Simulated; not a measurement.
**MgF+ (singlet): correlated methods under varied settings at distance F1–Mg2 = 1.896 Å**

Aim: run MgF+ (singlet) at one geometry under a spread of methods and options, and see what each costs and gives.

Computed with an electronic-structure code, Gaussian basis. Level: the settings change from run to run.

41 further runs of the same task are left out: 22 for a known fault of the program, 15 that didn't finish, 4 set aside as unsound or not needed. Runs told in other sessions of the task aren't counted.

## Step 1: The geometry

The geometry derives from a PBE0/def2-TZVP stationary point (not a proven minimum). One bond is set to the value named and the two fragments are kept rigid.

2 atoms, charge 1, spin multiplicity 1.

Atoms are counted from 1 here; the program's logs count them from 0.

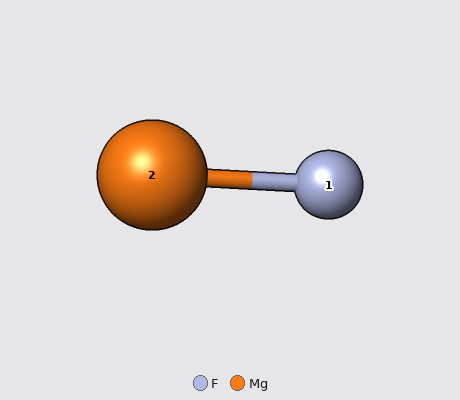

The structure; fluorine light blue, magnesium orange; atoms are numbered from 1 in the order of the file.

## Step 2: MRCISD+Q(14,7)/STO-3G

Contents of in.yaml:

```yaml
crystal:
  periodic: [false, false, false]
  atoms:
    - {symbol: F, position_ang: [0.000000, 0.000000, 0.000000]}
    - {symbol: Mg, position_ang: [0.000000, 0.000000, 1.896000]}
basis:
  gaussian: {orbitals: STO-3G}
total_charge: 1
hamiltonian: {pseudopotentials: {relativity: scalar}}
correlation: {method: fic_mrcisd_q, electrons: valence, active_space: {window: {electrons: 14, orbitals: 7}}}
scf: {lower_state_search: off}
```

Run with:

```console
$ dft run in.yaml --threads 1 --pin off --events-out ev --progress --plain --max-ram 2393MiB
```

Output, cut to the lines that bear on the results:

```text
Functional definition: HF
  name "HF"
  cite "Fock, Z. Phys. 61, 126 (1930) doi:10.1007/BF01340294"
  parent pbe
[...]
152 factors; integrals over basis functions are off by at most 2.9e-4 eV
[...]
mean field -8034.89459604 eV, -295.2769301574 hartree, gradient 6.1e-6 eV, S^2 0.000000; 0 other end points of the search recorded, 0 dependent functions left out
reference -8034.89459604 eV, -295.2769301574 hartree; 10, 10 occupied and 4, 4 virtual orbitals, 152 factors
state -8034.89459604 eV, -295.2769301574 hartree
contracted CI cycle   1: correlation 0.00000000 eV, 0.0000000000 hartree, residual 1.06e1 eV
contracted CI cycle   2: correlation -1.56271829 eV, -0.0574288377 hartree, residual 3.56e0 eV
contracted CI cycle   3: correlation -1.89488795 eV, -0.0696358479 hartree, residual 1.63e0 eV
contracted CI cycle   4: correlation -1.95054860 eV, -0.0716813387 hartree, residual 7.58e-1 eV
contracted CI cycle   5: correlation -1.96296414 eV, -0.0721376016 hartree, residual 3.77e-1 eV
contracted CI cycle   6: correlation -1.96593841 eV, -0.0722469041 hartree, residual 9.87e-2 eV
contracted CI cycle   7: correlation -1.96622086 eV, -0.0722572839 hartree, residual 4.29e-2 eV
contracted CI cycle   8: correlation -1.96625771 eV, -0.0722586382 hartree, residual 1.58e-2 eV
contracted CI cycle   9: correlation -1.96626133 eV, -0.0722587711 hartree, residual 4.83e-3 eV
contracted CI cycle  10: correlation -1.96626160 eV, -0.0722587811 hartree, residual 7.09e-4 eV
state -8034.89459604 eV, -295.2769301574 hartree; corrected -8037.05640228 eV, -295.3563750713 hartree
WARN: 7 active orbitals are nearly empty or full. The corrections depend on them more than the energy does, and are more stable in an active space without them
Total energy: -8037.05640228 eV, -295.3563750713 hartree
Relativity: scalar
Checks for a lower state left out: stability, starts, cluster_reference, orbital_swaps, neighbouring_geometries, increment
```

Run time: 0.7 s. Hardware: 1 thread of AMD EPYC 7B13, shared host.

From the report: 1 determinant; active occupations 2.00, 2.00, 2.00, 2.00, 2.00, 2.00, 2.00. The report marks this result as in doubt.

## Step 3: MP2 on UHF/6-31G

Contents of in.yaml:

```yaml
crystal:
  periodic: [false, false, false]
  atoms:
    - {symbol: F, position_ang: [0.000000, 0.000000, 0.000000]}
    - {symbol: Mg, position_ang: [0.000000, 0.000000, 1.896000]}
basis:
  gaussian: {orbitals: 6-31G}
total_charge: 1
magnetization: {spin_polarized: true, initial_magnetization: 0}
correlation: {method: mp2, electrons: valence}
output: {forces: true}
```

Launched as before.

Output, cut to the lines that bear on the results:

```text
Functional definition: HF
  name "HF"
  cite "Fock, Z. Phys. 61, 126 (1930) doi:10.1007/BF01340294"
  parent pbe
[...]
212 factors; integrals over basis functions are off by at most 3.3e-4 eV
[...]
mean field -8129.70678504 eV, -298.7612138372 hartree, gradient 2.9e-6 eV, S^2 0.000000; 6 other end points of the search recorded, 0 dependent functions left out
2 core orbitals not correlated: weight in the atoms' cores, before any rotation towards them, 1.000 or more for the frozen orbitals, at most 0.000 for the correlated occupied ones
reference -8129.70678504 eV, -298.7612138372 hartree; 8, 8 occupied and 12, 12 virtual orbitals, 212 factors
second order -3.98360103 eV of doubles, -0.00000000 eV of singles
[...]
Total energy: -8133.69038608 eV, -298.9076084749 hartree
Atom 0 at     0.000000     0.000000     0.000000 Å, force    -0.000000    -0.000000     2.448272 eV/Å
Atom 1 at     0.000000     0.000000     1.896000 Å, force     0.000000     0.000000    -2.448272 eV/Å
Dipole moment:     0.000000    -0.000000     2.091679 e Å
```

Wall time 0.33 s (1 thread of AMD EPYC 7B13, shared host).

From the report: ⟨S²⟩ of the determinant 0.000 (pure singlet: 0.00).

## Step 4: BCCD(T)/6-31G

in.yaml, as its differences from that of step 3:

```diff
@@ -9,3 +9,3 @@
 magnetization: {spin_polarized: true, initial_magnetization: 0}
-correlation: {method: mp2, electrons: valence}
-output: {forces: true}
+hamiltonian: {xc: {name: B3LYP}}
+correlation: {method: bccd_t, electrons: valence}
```

Same command.

Output, cut to the lines that bear on the results:

```text
Functional definition: B3LYP
  name "B3LYP"
  cite "Stephens, Devlin, Chabalowski & Frisch, J. Phys. Chem. 98, 11623 (1994) doi:10.1021/j100096a001"
  cite "Becke, Phys. Rev. A 38, 3098 (1988) doi:10.1103/PhysRevA.38.3098"
  cite "Lee, Yang & Parr, Phys. Rev. B 37, 785 (1988) doi:10.1103/PhysRevB.37.785"
  cite "Vosko, Wilk & Nusair, Can. J. Phys. 58, 1200 (1980) doi:10.1139/p80-159"
[...]
212 factors; integrals over basis functions are off by at most 3.3e-4 eV
[...]
mean field -8153.26420655 eV, -299.6269331097 hartree, gradient 2.0e-6 eV, S^2 0.000000; 0 other end points of the search recorded, 0 dependent functions left out
2 core orbitals not correlated: weight in the atoms' cores, before any rotation towards them, 1.000 or more for the frozen orbitals, at most 0.000 for the correlated occupied ones
reference -8129.24767814 eV, -298.7443419696 hartree; 8, 8 occupied and 12, 12 virtual orbitals, 212 factors
second order -4.57392909 eV of doubles, -0.38504674 eV of singles
cycle   1  -3.85856947 eV  change     1.1e0 eV  update   1.7e-1
[...]
cycle  11  -4.32983852 eV  change   -1.2e-6 eV  update   8.9e-6
perturbative correction -0.13090350 eV, -0.0048106147 hartree
Total energy: -8133.70842016 eV, -298.9082712151 hartree
```

It took 1.1 s on 1 thread of AMD EPYC 7B13, shared host.

From the report: ⟨S²⟩ of the determinant 0.000 (pure singlet: 0.00); correlation -4.4607 eV; largest double amplitude 0.04.

## Step 5: HF/cc-pVTZ-DK

Contents of in.yaml:

```yaml
crystal:
  periodic: [false, false, false]
  atoms:
    - {symbol: F, position_ang: [0.000000, 0.000000, 0.000000]}
    - {symbol: Mg, position_ang: [0.000000, 0.000000, 1.896000]}
basis:
  gaussian: {orbitals: cc-pVTZ-DK}
total_charge: 1
magnetization: {spin_polarized: false}
hamiltonian: {xc: hf}
scf: {lower_state_search: full}
output: {forces: true, orbitals: {seedname: orbitals}}
```

Launched as before.

Output:

```text
Functional definition: HF
  name "HF"
  cite "Fock, Z. Phys. 61, 126 (1930) doi:10.1007/BF01340294"
  parent pbe
  exchange = exact_x
  correlation = 0
531 factors; their error is unknown
mean field evaluation 1: about -8131.5848 eV, gradient 8.7e1 eV
mean field evaluation 2: about -8129.5561 eV, gradient 9.0e1 eV
mean field evaluation 4: about -8142.2212 eV, gradient 7.4e-1 eV
mean field evaluation 8: about -8142.6513 eV, gradient 5.5e-1 eV
mean field -8142.65166063 eV, -299.2369292407 hartree, gradient 6.1e-6 eV, S^2 0.000000; 0 other end points of the search recorded, 0 dependent functions left out
the calculation of the forces begins
reference -8142.65166063 eV, -299.2369292407 hartree; 10, 10 occupied and 54, 54 virtual orbitals, 531 factors
Total energy: -8142.65166063 eV, -299.2369292407 hartree
Relativity: scalar
Atom 0 at     0.000000     0.000000     0.000000 Å, force    -0.000000     0.000000     3.824258 eV/Å
Atom 1 at     0.000000     0.000000     1.896000 Å, force     0.000000    -0.000000    -3.824258 eV/Å
Dipole moment:     0.000000     0.000000     2.239333 e Å
```

Wall time 0.33 s (1 thread of AMD EPYC 7B13, shared host).

## Step 6: CCSD(T) on UHF/cc-pVTZ

Contents of in.yaml:

```yaml
crystal:
  periodic: [false, false, false]
  atoms:
    - {symbol: F, position_ang: [0.000000, 0.000000, 0.000000]}
    - {symbol: Mg, position_ang: [0.000000, 0.000000, 1.896000]}
basis:
  gaussian: {orbitals: cc-pVTZ}
total_charge: 1
magnetization: {spin_polarized: true, initial_magnetization: 0}
correlation: {method: ccsd_t, electrons: outside_noble_gas, diis_vectors: 2}
output: {forces: true}
```

Same command.

Output, cut to the lines that bear on the results:

```text
Functional definition: HF
  name "HF"
  cite "Fock, Z. Phys. 61, 126 (1930) doi:10.1007/BF01340294"
  parent pbe
[...]
381 factors; integrals over basis functions are off by at most 1.3e-3 eV
[...]
mean field -8131.98892602 eV, -298.8450809710 hartree, gradient 2.9e-6 eV, S^2 0.000000; 3 other end points of the search recorded, 0 dependent functions left out
determinant -8131.98892602 eV, -298.8450809710 hartree, with singles and doubles -8139.60374144 eV, -299.1249202764 hartree
determinant -8129.66611193 eV, -298.7597191277 hartree, with singles and doubles -8135.48503490 eV, -298.9735606027 hartree
6 core orbitals not correlated: weight in the atoms' cores, before any rotation towards them, 1.000 or more for the frozen orbitals, at most 0.000 for the correlated occupied ones
reference -8131.98892602 eV, -298.8450809710 hartree; 4, 4 occupied and 54, 54 virtual orbitals, 381 factors
second order -7.75497334 eV of doubles, -0.00000000 eV of singles
cycle   1  -7.59905620 eV  change   -9.2e-1 eV  update   3.4e-2
[...]
cycle  18  -7.63833881 eV  change    3.8e-7 eV  update   2.0e-6
perturbative correction -0.24136188 eV, -0.0088698854 hartree
[...]
Total energy: -8139.86862670 eV, -299.1346546303 hartree
Atom 0 at     0.000000     0.000000     0.000000 Å, force    -0.000000    -0.000000     3.191501 eV/Å
Atom 1 at     0.000000     0.000000     1.896000 Å, force     0.000000     0.000000    -3.191501 eV/Å
Dipole moment:    -0.000000    -0.000000     2.116770 e Å
```

Run time: 8 s. Hardware: 1 thread of AMD EPYC 7B13, shared host; peak memory 0.25 GiB.

From the report: ⟨S²⟩ of the determinant 0.000 (pure singlet: 0.00); correlation -7.8797 eV; T1 0.022; largest double amplitude 0.03.

## Step 7: CCSDT(Q)/B on RHF/cc-pVDZ

Contents of in.yaml:

```yaml
crystal:
  periodic: [false, false, false]
  atoms:
    - {symbol: F, position_ang: [0.000000, 0.000000, 0.000000]}
    - {symbol: Mg, position_ang: [0.000000, 0.000000, 1.896000]}
basis:
  gaussian: {orbitals: cc-pVDZ}
total_charge: 1
magnetization: {spin_polarized: false}
correlation: {method: ccsdt_q_b, electrons: valence}
accuracy: high
```

Same command.

Output, cut to the lines that bear on the results:

```text
Functional definition: HF
  name "HF"
  cite "Fock, Z. Phys. 61, 126 (1930) doi:10.1007/BF01340294"
  parent pbe
[...]
581 factors; integrals over basis functions are off by at most 3.2e-9 eV
[...]
mean field -8130.84780645 eV, -298.8031456006 hartree, gradient 1.8e-8 eV, S^2 0.000000; 0 other end points of the search recorded, 0 dependent functions left out
2 core orbitals not correlated: weight in the atoms' cores, before any rotation towards them, 1.000 or more for the frozen orbitals, at most 0.000 for the correlated occupied ones
reference -8130.84780645 eV, -298.8031456006 hartree; 8, 8 occupied and 22, 22 virtual orbitals, 581 factors
second order -5.90357439 eV of doubles, -0.00000000 eV of singles
cycle   1  -5.67761316 eV  change    2.3e-1 eV  update   1.0e-1
[...]
cycle  27  -6.00542137 eV  change   -1.1e-9 eV  update   1.4e-9
perturbative correction -0.01219310 eV, -0.0004480881 hartree
Total energy: -8136.86542092 eV, -299.0242888534 hartree
```

It took 8.5 s on 1 thread of AMD EPYC 7B13, shared host; peak memory 0.29 GiB.

From the report: correlation -6.0176 eV; T1 0.019; largest double amplitude 0.04.

## Step 8: The runs in one table

 † marks a result that the program doubts.

```
                                   level         correlated  functions  energy (eV)    time
MRCISD+Q(14,7)/STO-3G (relativity set) †            valence         14   -8037.0564   0.7 s
                        MP2 on UHF/6-31G            valence         22   -8133.6904  0.33 s
       BCCD(T)/6-31G (on B3LYP orbitals)            valence         22   -8133.7084   1.1 s
                           HF/cc-pVTZ-DK                            64   -8142.6517  0.33 s
                  CCSD(T) on UHF/cc-pVTZ  outside noble gas         64   -8139.8686     8 s
               CCSDT(Q)/B on RHF/cc-pVDZ            valence         32   -8136.8654   8.5 s
```

## Step 9: What came out

| quantity | value |
| --- | --- |
| runs | 6 |
| quickest | MP2 on UHF/6-31G, 0.33 s |
| slowest | CCSDT(Q)/B on RHF/cc-pVDZ, 8.5 s |

In words: Total energies in different bases, with other cores or another treatment of relativity can't be set against each other. CCSDT(Q)/B on RHF/cc-pVDZ took 26 times as long as MP2 on UHF/6-31G; the jobs differ in more than the method.
